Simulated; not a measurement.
# ZnCrF6: parallel and opposed starts, part 2 of 2

Does ZnCrF6 prefer parallel or opposed moments?

Plane-wave spin-polarised DFT; first run at PBEsol with U = 3.5 eV on Cr d; each input names its own settings.

So far. Step 2 (Start 1: ferro +): The run ends ferromagnetic, with moments up to 1.66 μB.

**3. Start 2: antiferro q=(0,1/2,1/2) +−**

Level of this step: PBEsol with U = 3.5 eV on Cr d; plane-wave spin-polarised DFT, collinear, default PAW files, self-consistent single point.

Wavevectors q are in fractions of the reciprocal vectors of the first cell as typed.

Now an order with opposed moments, at the same cutoff and smearing.

The shells start from the occupation matrices of the lowest run so far, in the hope that the orders share one orbital state.

This order needs a doubled cell of 16 atoms.

input.yaml

```yaml
crystal:
  lattice:
    - [2.4637527844, 1.4224483333, 4.4591362984]
    - [-4.9275055688, 2.8448966666, 8.9182725968]
    - [-2.4637527844, -1.4224483333, 8.9182725968]
  atoms:
    - { symbol: Zn, position: [0.0, 0.0, 0.0] }
    - { symbol: Zn, position: [0.0, 0.5, 0.0] }
    - { symbol: Cr, position: [0.5, 0.0, 0.5], spin: 3.0 }
    - { symbol: Cr, position: [0.5, 0.5, 0.5], spin: -3.0 }
    - { symbol: F, position: [0.87047009, 0.832438995, 0.6016679] }
    - { symbol: F, position: [0.87047009, 0.332438995, 0.6016679] }
    - { symbol: F, position: [0.6016679, 0.3019621, 0.26654589] }
    - { symbol: F, position: [0.6016679, 0.8019621, 0.26654589] }
    - { symbol: F, position: [0.26654589, 0.865598905, 0.87047009] }
    - { symbol: F, position: [0.26654589, 0.365598905, 0.87047009] }
    - { symbol: F, position: [0.73345411, 0.134401095, 0.12952991] }
    - { symbol: F, position: [0.73345411, 0.634401095, 0.12952991] }
    - { symbol: F, position: [0.3983321, 0.6980379, 0.73345411] }
    - { symbol: F, position: [0.3983321, 0.1980379, 0.73345411] }
    - { symbol: F, position: [0.12952991, 0.167561005, 0.3983321] }
    - { symbol: F, position: [0.12952991, 0.667561005, 0.3983321] }
magnetization:
  spin_polarized: true
kpoints:
  mp_grid: { grid: [8, 4, 8] }
hamiltonian:
  xc: pbesol
  hubbard:
    occupation_matrices:
      a1_more:
        matrix:
          - [0.3016, 0.0, 0.0, 0.0, 0.0]
          - [0.0, 0.5955, 0.0, 0.2959, -0.0736]
          - [0.0, 0.0, 0.5955, -0.0736, -0.2959]
          - [0.0, 0.2959, -0.0736, 0.7238, 0.0]
          - [0.0, -0.0736, -0.2959, 0.0, 0.7238]
      a1_less:
        matrix:
          - [0.1882, 0.0, 0.0, 0.0, 0.0]
          - [0.0, 0.2399, 0.0, -0.0602, 0.0202]
          - [0.0, 0.0, 0.2399, 0.0202, 0.0602]
          - [0.0, -0.0602, 0.0202, 0.1811, 0.0]
          - [0.0, 0.0202, 0.0602, 0.0, 0.1811]
    sites:
      - { site: 2, l: d, u_eff: 3.5, starting_ns: [{ spin: up, occupation_matrix: a1_more }, { spin: down, occupation_matrix: a1_less }] }
      - { site: 3, l: d, u_eff: 3.5, starting_ns: [{ spin: up, occupation_matrix: a1_less }, { spin: down, occupation_matrix: a1_more }] }
    projectors: ortho-atomic
scf:
  occupations: { method: fermi_dirac, width: 0.1 }
  lower_state_search: "off"
checkpoint:
  write: ground.run
  compress: false
  write_wavefunctions: false
  write_every: 100000
```

Run with:

```sh
> dft run input.yaml --threads 4 --pin off --max-ram 8192MiB --backend cpu --events-out ev --progress --plain --runs-dir out
```

Numbers of over 12 decimals in the logs are rounded to 6 here.

Log:

```text
basis.fft_grid_basis auto: the FFT boxes are laid along the combinations [[1, 0, 0], [0, 1, -1], [-1, 0, 1]] of the cell's own vectors, 5.289, 4.928 and 7.229 Å long. The dense box has 36×36×50 points. Along the cell's own vectors, as sized, it would have 36×72×64, 2.56 times as many. basis.fft_grid_basis: typed keeps the cell's own vectors: state it where this run's energies or levels are differenced outside the engine with another run's, or held beside a run that keeps those vectors.
[...]
Crystal: 16 atoms, lattice volume = 187.528 Å³
Basis set: ecut = 420 eV, 3663 PW (Γ), FFT grids on a1, a2−a3, −a1+a3
Bands: 87, of which v1, the nominal top of the filled ones, is band 68 counted from 1 (67 counted from 0)
Symmetry: 2 space group operations
[...]
k-points: 132 of 256
[...]
Starting moments: Σ|m| = 6 μB on 2 of 16 sites
Starting magnetic order: antiferromagnet; a translation exchanges its spin sublattices: spin-degenerate at every k-point
[...]
SCF iter   1: F=—  HF=-22871.512044 eV  |F-HF|=—  |Δ(HF+E_count)|=         —  Δρ=8.23e-2 (↑8.23e-2 ↓8.23e-2)  dr2=3.36e1  dr2_m=1.34e0  M=0.000 μB ∫|m|=5.383 μB  β_m=0.30  ethr=3.10e-3  ⟨swp⟩=5.2  Hψ=41836  notcnv=0  defer=665
[...]
SCF iter  20: F=-22864.609790 eV  HF=-22864.609790 eV  |F-HF|=6.72e-9  |Δ(HF+E_count)|=   2.65e-8  Δρ=1.70e-6 (↑1.70e-6 ↓1.70e-6)  dr2=1.29e-8  dr2_m=5.58e-10  M=0.000 μB ∫|m|=4.482 μB  ethr=7.35e-11  ⟨swp⟩=1.0  Hψ=31059  notcnv=0
SCF 1 converged in 20 iterations: F = -22864.609790 eV  dr2 = 1.29e-8
[...]
SCF converged after 20 iterations
Magnetization: 0.0000 μB (68.0000 up, 68.0000 down)
Absolute magnetization: 4.5073 μB (∫|ρ↑−ρ↓|, with the PAW one-centre terms)
[...]
Per-site moments (μB) at R_I (Å): [(0.000781786, 0.832589), (-0.000781786, 0.832589), (1.655245, 0.755629), (-1.655245, 0.755629), (-0.00538173, 0.755629), (0.00538173, 0.755629), (-0.0054139, 0.755629), (0.0054139, 0.755629), (-0.00470675, 0.755629), (0.00470675, 0.755629), (-0.00470675, 0.755629), (0.00470675, 0.755629), (-0.0054139, 0.755629), (0.0054139, 0.755629), (-0.00538173, 0.755629), (0.00538173, 0.755629)]
Free energy (F): -22864.609790 eV
[...]
Internal energy: -22864.604657 eV  (E = F + TS)
E sigma→0 (E₀):  -22864.607223 eV
Entropy (-TS):   -0.005134 eV (-0.321 meV/atom)
Fermi energy:    3.497322 eV
[...]
--- Specified on-site occupations, and those of the state reported ---
  electrons in the specified blocks: 7.9408 specified, 7.9407 found
  site 2 (l=d) ↑: largest change of an orbital's occupation 0.0056; electrons 2.9402 specified, 2.9373 found; spectral distance 0.0024
  site 3 (l=d) ↓: largest change of an orbital's occupation 0.0056; electrons 2.9402 specified, 2.9373 found; spectral distance 0.0024
[...]
Occupation matrices written to <dir>
```

Elapsed: 56 s, on 4 threads of Intel Xeon Platinum 8559C (Emerald Rapids), shared host; peak memory 3.1 GiB.

Site moment by atom:

```
atom  site moment (μB)
 Zn1              0.00
 Zn2              0.00
 Cr3              1.66
 Cr4             -1.66
  F5             -0.01
  F6              0.01
  F7             -0.01
  F8              0.01
  F9              0.00
 F10              0.00
 F11              0.00
 F12              0.00
 F13             -0.01
 F14              0.01
 F15             -0.01
 F16              0.01
```

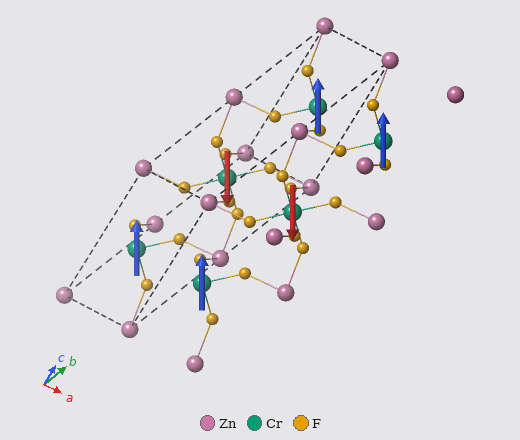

Site moment as arrows, the longest 1.66 μB. Up and down stand for the sign. Arrows give size and sign along the axis of quantisation, drawn up and down the page. The two directions have two colours. Bonds to atoms that aren't drawn are left out. 2×1×1 cells are drawn. Some periodic images of atoms are drawn too.

The run ends antiferromagnetic, with moments up to 1.66 μB, 0.236 meV an atom above the first run in free energy.

**4. Run 3 (antiferro q=(1/2,1/2,1/2) +−)**

The density is converged from the given moments; the state reached depends on that start.

The shells start from the occupation matrices of the lowest run so far, in the hope that the orders share one orbital state.

This order needs a doubled cell of 16 atoms.

This run holds the same structure in another cell (a 5.289 → 10.579 Å, b 10.579 → 9.361 Å, α 27.8 → 30.5°, β 50.2 → 27.8°, γ 55.5 → 27.8°).

input.yaml, the sections that differ from step 3:

```yaml
crystal:
  lattice:
    - [4.9275055688, 2.8448966666, 8.9182725968]
    - [0.0, 2.8448966666, 8.9182725968]
    - [2.4637527844, -1.4224483333, 8.9182725968]
  atoms:
    - { symbol: Zn, position: [0.0, 0.0, 0.0] }
    - { symbol: Zn, position: [0.5, 0.0, 0.0] }
    - { symbol: Cr, position: [0.75, 0.5, 0.5], spin: 3.0 }
    - { symbol: Cr, position: [0.25, 0.5, 0.5], spin: -3.0 }
    - { symbol: F, position: [0.00112815, 0.26654589, 0.6016679] }
    - { symbol: F, position: [0.50112815, 0.26654589, 0.6016679] }
    - { symbol: F, position: [0.73232596, 0.87047009, 0.26654589] }
    - { symbol: F, position: [0.23232596, 0.87047009, 0.26654589] }
    - { symbol: F, position: [0.39720395, 0.6016679, 0.87047009] }
    - { symbol: F, position: [0.89720395, 0.6016679, 0.87047009] }
    - { symbol: F, position: [0.10279605, 0.3983321, 0.12952991] }
    - { symbol: F, position: [0.60279605, 0.3983321, 0.12952991] }
    - { symbol: F, position: [0.76767404, 0.12952991, 0.73345411] }
    - { symbol: F, position: [0.26767404, 0.12952991, 0.73345411] }
    - { symbol: F, position: [0.49887185, 0.73345411, 0.3983321] }
    - { symbol: F, position: [0.99887185, 0.73345411, 0.3983321] }
kpoints:
  mp_grid: { grid: [4, 8, 8] }
# magnetization, hamiltonian, scf, checkpoint: as in step 3
```

Log:

```text
[...]
Crystal: 16 atoms, lattice volume = 187.528 Å³
Basis set: ecut = 420 eV, 3713 PW (Γ), FFT grids on a1−a3, a2−a3, a3
Bands: 87, of which v1, the nominal top of the filled ones, is band 68 counted from 1 (67 counted from 0)
Symmetry: 6 space group operations
[...]
k-points: 46 of 256
[...]
Starting moments: Σ|m| = 6 μB on 2 of 16 sites
[...]
Free energy (F): -22864.609255 eV
[...]
Internal energy: -22864.603872 eV  (E = F + TS)
E sigma→0 (E₀):  -22864.606563 eV
Entropy (-TS):   -0.005383 eV (-0.336 meV/atom)
Fermi energy:    3.499899 eV
[...]
--- Specified on-site occupations, and those of the state reported ---
  electrons in the specified blocks: 7.9408 specified, 7.9409 found
[...]
Occupation matrices written to <dir>
[key lines of the parts left out:]
SCF converged after 15 iterations
Magnetization: 0.0000 μB (68.0000 up, 68.0000 down)
```

Wall time 16 s (4 threads); peak memory 1.5 GiB; 59 s of CPU time.

Site moment by atom:

```
atom  site moment (μB)
 Zn1              0.00
 Zn2              0.00
 Cr3              1.66
 Cr4             -1.66
  F5              0.00
  F6              0.00
  F7              0.00
  F8              0.00
  F9              0.00
 F10              0.00
 F11              0.00
 F12              0.00
 F13              0.00
 F14              0.00
 F15              0.00
 F16              0.00
```

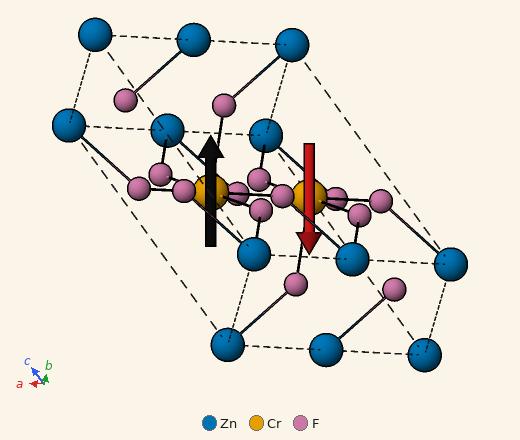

Site moment as arrows, the longest 1.66 μB. Up and down stand for the sign. Arrows give size and sign along the axis of quantisation, drawn up and down the page. The two directions have two colours. Bonds to atoms that aren't drawn are left out. Some periodic images of atoms are drawn too.

The run ends antiferromagnetic, with moments up to 1.66 μB, 0.269 meV an atom above the first run in free energy.

**5. Order 4, typed as antiferro q=(0,0,1/2) +−**

The density is converged from the given moments; the state reached depends on that start.

To compare like with like, the orbital state of the lowest run so far is carried over.

This order needs a doubled cell of 16 atoms.

This run holds the same structure in another cell (a 10.579 → 5.289 Å, b 9.361 → 5.289 Å, c 9.361 → 10.579 Å, α 30.5 → 55.5°, β 27.8 → 55.5°, γ 27.8 → 55.5°).

input.yaml, the sections that differ from step 4:

```yaml
crystal:
  lattice:
    - [2.4637527844, 1.4224483333, 4.4591362984]
    - [-2.4637527844, 1.4224483333, 4.4591362984]
    - [0.0, -5.6897933332, 8.9182725968]
  atoms:
    - { symbol: Zn, position: [0.0, 0.0, 0.0] }
    - { symbol: Zn, position: [0.0, 0.0, 0.5] }
    - { symbol: Cr, position: [0.5, 0.5, 0.25], spin: 3.0 }
    - { symbol: Cr, position: [0.5, 0.5, 0.75], spin: -3.0 }
    - { symbol: F, position: [0.87047009, 0.26654589, 0.30083395] }
    - { symbol: F, position: [0.87047009, 0.26654589, 0.80083395] }
    - { symbol: F, position: [0.6016679, 0.87047009, 0.133272945] }
    - { symbol: F, position: [0.6016679, 0.87047009, 0.633272945] }
    - { symbol: F, position: [0.26654589, 0.6016679, 0.435235045] }
    - { symbol: F, position: [0.26654589, 0.6016679, 0.935235045] }
    - { symbol: F, position: [0.73345411, 0.3983321, 0.064764955] }
    - { symbol: F, position: [0.73345411, 0.3983321, 0.564764955] }
    - { symbol: F, position: [0.3983321, 0.12952991, 0.366727055] }
    - { symbol: F, position: [0.3983321, 0.12952991, 0.866727055] }
    - { symbol: F, position: [0.12952991, 0.73345411, 0.19916605] }
    - { symbol: F, position: [0.12952991, 0.73345411, 0.69916605] }
kpoints:
  mp_grid: { grid: [8, 8, 4] }
# magnetization, hamiltonian, scf, checkpoint: as in step 4
```

Log:

```text
[...]
Crystal: 16 atoms, lattice volume = 187.528 Å³
Basis set: ecut = 420 eV, 3673 PW (Γ)
Bands: 87, of which v1, the nominal top of the filled ones, is band 68 counted from 1 (67 counted from 0)
Symmetry: 2 space group operations
[...]
k-points: 132 of 256
[...]
Starting moments: Σ|m| = 6 μB on 2 of 16 sites
[...]
Free energy (F): -22864.611220 eV
[...]
Internal energy: -22864.606186 eV  (E = F + TS)
E sigma→0 (E₀):  -22864.608703 eV
Entropy (-TS):   -0.005034 eV (-0.315 meV/atom)
Fermi energy:    3.492627 eV
[...]
--- Specified on-site occupations, and those of the state reported ---
  electrons in the specified blocks: 7.9408 specified, 7.9407 found
[...]
Occupation matrices written to <dir>
[key lines of the parts left out:]
SCF converged after 16 iterations
Magnetization: 0.0000 μB (68.0000 up, 68.0000 down)
```

It took 47 s on 4 threads; peak memory 3.1 GiB.

The run ends antiferromagnetic, with moments up to 1.66 μB, 0.146 meV an atom above the first run in free energy.

**6. Ranking**

Lowest of the starts tried; no proof of the ground state. Ranking, by row:

| typed order | final state | order kept | energy over the lowest (meV an atom) | energy (meV a magnetic atom) | largest moment (μB) | net moment (μB a cell) | atoms |
| --- | --- | --- | --- | --- | --- | --- | --- |
| ferro + | ferromagnetic | yes | 0 | 0 | 1.66 | 2 | 8 |
| antiferro q=(0,0,1/2) +- | antiferromagnetic | yes | 0.146 | 1.17 | 1.656 | 0 | 16 |
| antiferro q=(0,1/2,1/2) +- | antiferromagnetic | yes | 0.236 | 1.885 | 1.655 | 0 | 16 |
| antiferro q=(1/2,1/2,1/2) +- | antiferromagnetic | yes | 0.269 | 2.152 | 1.656 | 0 | 16 |

**7. Do the couplings give these energies?**

Couplings from a run on the lowest state (constrained moments), the nearest shells, then any above a tenth of the largest J:

```
 pair  distance (Å)  mean J (meV)  range within the shell (meV)
Cr–Cr          4.93        0.0579                             0
Cr–Cr          5.29         0.183                             0
Cr–Cr          7.23      -0.00112                             0
Cr–Cr          8.53        4.1e-4                             0
Cr–Cr          8.75        3.5e-4                             0
Cr–Cr          9.36        3.0e-5                             0
Cr–Cr          9.86       -3.0e-5                             0
Cr–Cr         10.58        3.3e-4                             0
```

With E = −Σ J e·e over ordered pairs, summed pair by pair out to 11.18 Å, the orders cost (meV a magnetic atom):

```
                 typed order  self-consistent  from the couplings
                     ferro +              0.0                 0.0
    antiferro q=(0,0,1/2) +-              1.2                 1.2
  antiferro q=(0,1/2,1/2) +-              1.9                 1.9
antiferro q=(1/2,1/2,1/2) +-              2.2                 2.2
```

**8. Results**

```json
{
  "lowest state found": "ferromagnetic (typed ferro +)",
  "largest site moment in that state": "1.66 μB",
  "net moment a cell in that state": "2 μB",
  "next state": "antiferromagnetic, 1.17 meV a magnetic atom higher"
}
```

What this shows: Of the runs that finished, the ferromagnetic state from the start «ferro +» lies lowest, with moments up to 1.66 μB, 1.2 meV a magnetic atom below the next, an antiferromagnetic state. The two lowest states lie so close that the mesh, the functional or spin–orbit coupling could swap them. The moments on Cr change by no more than 1 % between the orders, so they keep their size. The couplings rank the orders as the self-consistent runs do; the largest miss is 0.0530 meV, on an order at 1.88 meV. These are free energies at a smearing of 0.1 eV; extrapolated to zero width the step to the next state is 0.972 meV a magnetic atom.

**Limits.** Only 4 distinct end states were reached, which is no proof of the ground state: further patterns and wavevectors are not in the ranking. The cell is a computed entry of a database, at its computed volume; whether it is the phase that this substance takes at low temperature was not checked, so the results belong to this structure alone.

[Logs and program files are shortened in this print: banners, set-up blocks, solver, clock and traceback lines can be left out without a mark of their own.]

[Logs are printed without paths, hosts, clocks, repeated set-up lines and the standing remarks that a program may print on its own settings, such as how far it seeks lower states.]

[Hosts, paths, dates, database ids (printed as entryN), source tags and the programs' standing remarks are cut or masked in the printed files.]

[Where a cell is said to come from a database of computed structures, the database is the Materials Project.]
